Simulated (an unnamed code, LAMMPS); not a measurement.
**What do other settings change for liquid sulfolane at 280 K (120 atoms)?**

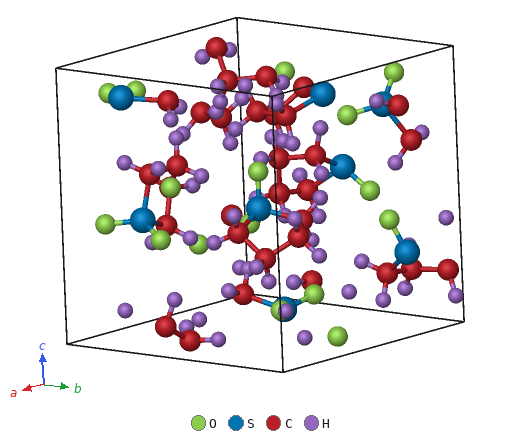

The cell (oxygen green, sulfur blue, carbon red, hydrogen purple). Bonds to atoms that aren't drawn are left out. Some periodic images of atoms are drawn too.

Density of this cell: 1.26 g/cm³. The cell holds 120 atoms: 16 O, 8 S, 32 C and 64 H. Its edges and angles: a = 10.821 Å, b = 10.821 Å, c = 10.821 Å, α = 90.0°, β = 90.0°, γ = 90.0°. 8 sulfolane placed at random, at 1.26 g/cm³; overlaps pushed apart, then 10 ps at 430 K with MMFF94 bonds, angles, torsions, charges and radii (Halgren, J. Comput. Chem. 17, 490 (1996)) in harmonic and 12-6 forms. Snapshot after 20 ps at 280 K and fixed volume.

Geometry: as built.

Reference run: Kohn-Sham DFT, PBE+D4, PAW (set soft_2), plane waves (unnamed code), cutoff 420 eV, Γ point, fermi-dirac smearing of 0.05 eV.

| Property | Result |
| --- | --- |
| r.m.s. force component | 0.8369 eV/Å |
| pressure | 2.027 GPa |
| gap (highest filled to lowest empty level) | 5.586 eV |
| SCF cycles | 10 |
| time | 15 s on 4 threads of Arm Neoverse V2, shared host |

Q: Estimate how much each variant changes the results, and its time and memory.
- cutoff 300 eV
- support functions low
- functional PBE0+D4
- r2SCAN+rVV10 (500 eV)
- functional BLYP+D4
- spin polarised
- accuracy high
- functional r2SCAN+D4 (500 eV)

Differences are against the plane-wave reference (Kohn-Sham DFT, PBE+D4, PAW (set soft_2), plane waves), whose r.m.s. force component is 0.837 eV/Å. Energies are set beside the reference only for runs with its functional, potentials and electron count. The program adds a Pulay correction for the finite basis to its stress, so pressure follows the cutoff otherwise than in a code without one. Times are for 4 threads of Arm Neoverse V2, shared host. The reference's time includes ELF and grids, which some other runs skip.

```
                          run  Δ force, r.m.s. (meV/Å)  share of r.m.s. force (%)  Δ energy (meV/atom)  Δ pressure (GPa)  Δ gap (eV)  cycles     time  host memory (GiB)
                    reference                        -                          -                    -                 -           -      10     15 s                1.4
                cutoff 300 eV                     69.2                       8.27                  112             0.331     -0.0118      11     10 s               0.96
        support functions low                     5.53                      0.661                -3.72           -0.0268      9.0e-4      11     80 s                2.2
           functional PBE0+D4                      287                       34.3                    -             -3.02        2.17      17  2.7 min                3.0
        r2SCAN+rVV10 (500 eV)                      182                       21.7                    -             -1.94       0.375      11  1.9 min                4.1
           functional BLYP+D4                      147                       17.5                    -             0.306      0.0376      14     20 s                1.4
             spin polarised §                     0.02                     0.0024                    0           -1.0e-4      1.0e-4      12     16 s                1.6
                accuracy high                    0.015                     0.0018                    0                 0           0      13     16 s                1.6
functional r2SCAN+D4 (500 eV)                      200                       23.9                    -             -2.04       0.505      11     37 s                3.0
```

§ No starting moments were typed, so this run doesn't test for magnetism.

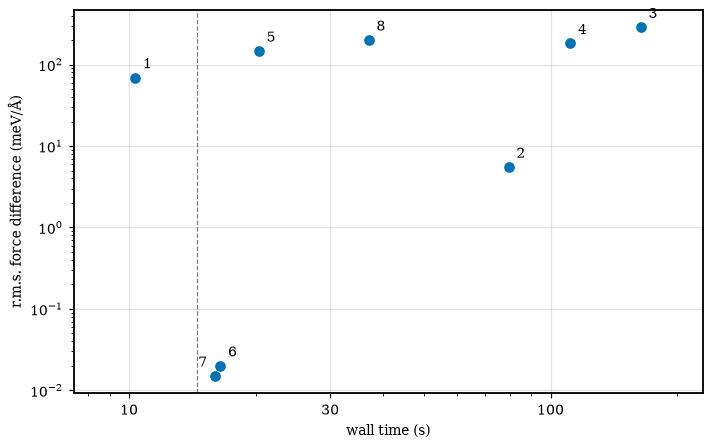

Force difference from the reference against wall time; the dashed line marks the reference's time. Points: 1 cutoff 300 eV; 2 support functions low; 3 functional PBE0+D4; 4 r2SCAN+rVV10 (500 eV); 5 functional BLYP+D4; 6 spin polarised; 7 accuracy high; 8 functional r2SCAN+D4 (500 eV).

Among the changes of functional, dispersion, potentials or spin set against this reference that can be judged, functional PBE0+D4 moves the forces most, by 287 meV/Å r.m.s. (34 %). Left aside, for changing more than the model or being in doubt: spin polarised (0.02 meV/Å). Among numerical settings the force difference runs from 0.015 meV/Å (accuracy high) to 69 meV/Å (cutoff 300 eV). At 120 atoms the run with support functions low takes roughly 5.5 times the time of plane waves (whose run also made extra analyses, so the like-for-like ratio is larger), in 11 SCF cycles against 10. Differences between support functions and plane waves include what basis error the plane-wave run still has. The gap changes by +2.17 eV with PBE0 (besides, the parameters of the dispersion term change with the functional). 

[Logs are printed without paths, hosts, clocks, repeated set-up lines and the standing remarks that a program may print on its own settings, such as how far it seeks lower states.]

[Hosts, paths, dates, database ids (printed as entryN), source tags and the programs' standing remarks are cut or masked in the printed files.]

[The MMFF94 radii named for the starting cell were scaled by 0.96; in molecules described by MMFF94, hydrogen bound to N, O or S took a small fixed 12-6 site in their place.]
